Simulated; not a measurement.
## TiNbC2: an electron-density study

Space group R-3m; the calculation finds a residual pressure of about −3 GPa at this fixed cell. The cell comes from a database of computed structures, not from a measurement.

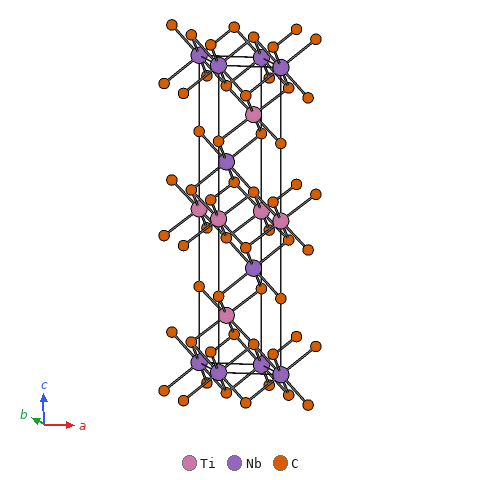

The conventional cell.

```
Ti Nb C
1.0
     3.13044    0.00000    0.00000
    -1.56522    2.71104    0.00000
     0.00000    0.00000   15.29008
Ti Nb C
3 3 6
Direct
  0.33333 0.66667 0.16667
  0.00000 0.00000 0.50000
  0.66667 0.33333 0.83333
  0.00000 0.00000 0.00000
  0.66667 0.33333 0.33333
  0.33333 0.66667 0.66667
  0.66667 0.33333 0.08576
  0.33333 0.66667 0.41910
  0.00000 0.00000 0.75243
  0.00000 0.00000 0.24757
  0.66667 0.33333 0.58090
  0.33333 0.66667 0.91424
```

Level of theory: DFT r2SCAN, scalar-relativistic, plane waves, PAW.

Core electrons are frozen (PAW), so the maps are meaningful between the atoms, not at the nuclei.

### 1. Bonding charge

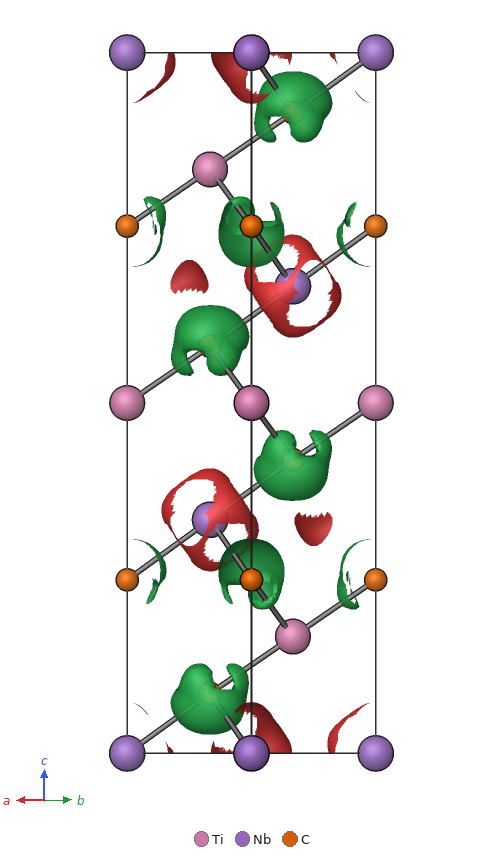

Density of the crystal less the sum of free-atom densities: green surfaces at +0.1 and red ones at −0.1 e/Å³, in the conventional cell seen along [110] (the regions close to the nuclei are left out). Cores are masked to 1.0 Å (Ti), 1.0 Å (Nb) and 0.6 Å (C).

Q: Read the map: where is density gained and where lost?

A: C–Ti (2.19 Å): Δρ is +0.07 e/Å³ at the midpoint (close to a masked core, so read it with care).
- C–Nb (2.23 Å): Δρ is +0.03 e/Å³ at the midpoint (close to a masked core, so read it with care).
- Nb–Ti (3.12 Å): Δρ is about zero at the midpoint.
- Ti–Ti (3.13 Å): Δρ is −0.008 e/Å³ at the midpoint.
- Over the whole cell, outside the masked cores, the largest gain, 0.13 e/Å³, lies 0.8 Å from a carbon nucleus, and the largest loss lies at the edge of the masked core of Nb.
- In all about 0.30 e an atom is rearranged against the free atoms.
- Bader charges: Ti +1.79, Nb +1.87 and C −1.83 e.

### 2. One group of states

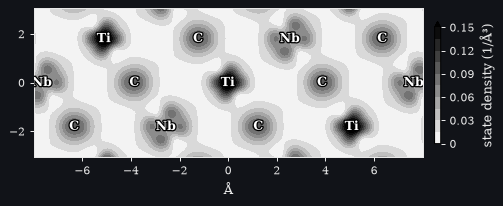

Density of the Kohn–Sham states from −1.2 to 0.0 eV about the Fermi level (the filled states just under the Fermi level), scaled to one electron a cell: a map on the (110) plane of the conventional cell.

Q: Describe these states.

A: Löwdin projections on the PAW files' atomic orbitals give C 2p (40 %), Nb 4d (35 %) and Ti 3d (25 %).
In space (atomic cells sized by Bader volumes) the density divides as C about 50 %, Nb about 30 % and Ti about 20 %.

### 3. Change of volume

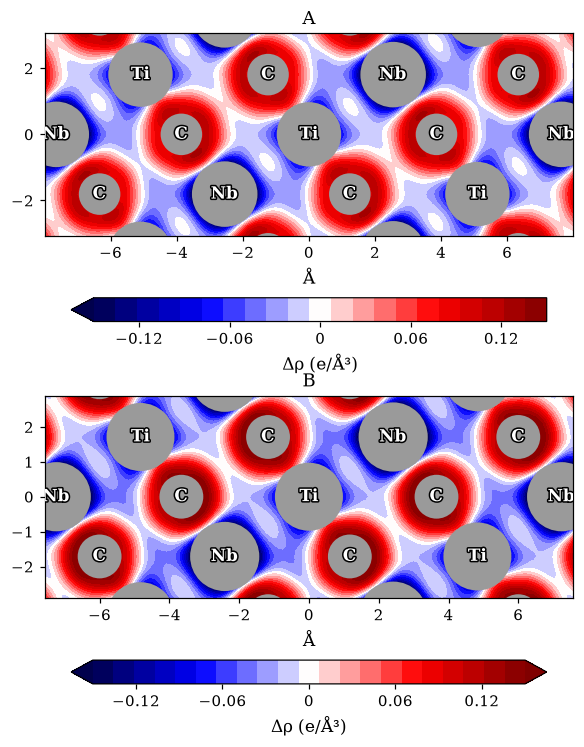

TiNbC2: deformation density on the (110) plane of the conventional cell at two volumes, with the same fractional coordinates and one colour scale. Grey discs cover the cores.

Q: How do the two volumes compare, and how does the bonding charge respond?

A: A is the larger cell: B has 85 % of the volume of A. The pressure is −3 GPa in A and 60 GPa in B. Bader charges in A: Ti +1.79, Nb +1.87 and C −1.83 e; in B: Ti +1.72, Nb +1.84 and C −1.78 e. The rearranged charge is 0.30 e an atom in A and 0.30 e in B. The scaled cell isn't relaxed: forces reach 0.4 eV/Å.

### 4. Moving an atom

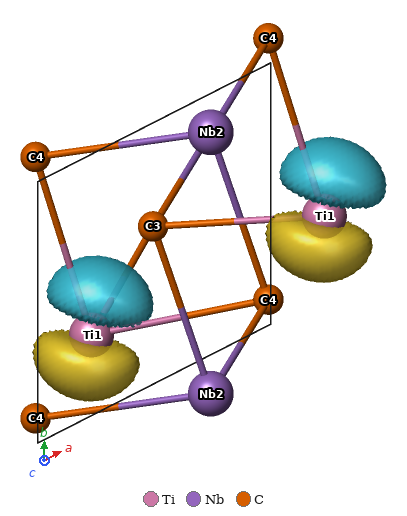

TiNbC2: one atom of the 4-atom cell (and its periodic copies) was moved a little. Density after less density before, yellow at +0.8 and cyan at −0.8 e/Å³, seen along the c axis; cell a = 5.41 Å, b = 5.41 Å, c = 5.41 Å, α = 33.65°, β = 33.65°, γ = 33.65°. The lobes lie largely inside the PAW sphere, where the density is a smoothed one.

Q: Find the displaced atom and its direction.

A: Ti1 moved towards the yellow lobe, downwards in the picture. In the run the shift was 0.15 Å roughly along [−1 −2 2] in the axes of the cell drawn.

Q: What restoring force does the calculation give for this move?

A: The force on it changes by 1.85 eV/Å along the move, against it: a stiffness of about 12 eV/Å² for this sublattice shift.

### 5. Putting it together

Charge passes from Nb (Pauling electronegativity 1.60, the largest loss an atom) to C (2.55, the largest gain), the direction that the scale predicts. The two pressures give a mean stiffness −ΔP/Δln V of about 387 GPa over this range, with the atoms held at their fractional positions.

Time and hardware: 4 timed runs behind this (inputs of 4 atoms) needed 9.8 s to 1.8 min of wall time each, on one thread of Intel Xeon 6975P-C (Granite Rapids). Launch command: `dft run input.yaml --threads 1 --pin off --max-ram 2560MiB --backend cpu --events-out ev --progress --plain --runs-dir out`. The hosts were shared, so the times are rough. The program was a development build.
